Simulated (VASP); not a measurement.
# Electron bands of InSe

InSe in the trigonal space group R3m, with a = 4.000 Å and c = 24.950 Å. These bands were calculated in VASP with the r²SCAN functional (a plane-wave cutoff of 300 eV and 4 × 4 × 4 k-points). Dots are the computed points. Zero is the top of the valence band.

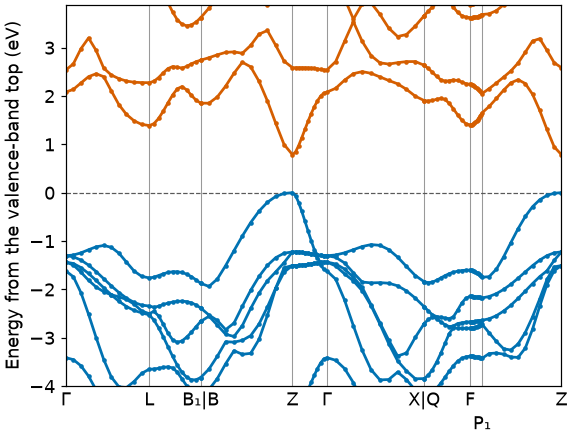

Both band edges lie at Z on this path. The gap is 0.79 eV and direct on this path, to within 0.01 eV. Spin–orbit coupling is left out; with In in the crystal it would split and shift some of these bands, gaps included.

```
point  highest filled (eV)  lowest empty (eV)  difference (eV)
    Γ                −1.30               2.08             3.38
    L                −1.76               1.39             3.15
   B₁                −1.88               1.85             3.73
    B                −1.88               1.85             3.73
    Z                 0.00               0.79             0.79
    X                −1.84               1.91             3.75
    Q                −1.84               1.91             3.75
    F                −1.60               1.40             3.00
   P₁                −1.75               1.65             3.40
```

Cost of the run (VASP, SCF and bands, r2SCAN, InSe, 4 atoms, k-mesh 4×4×4, cutoff 300 eV): 3.6 min of wall time on 8 MPI ranks of Intel Xeon 6975P-C (Granite Rapids), shared host.
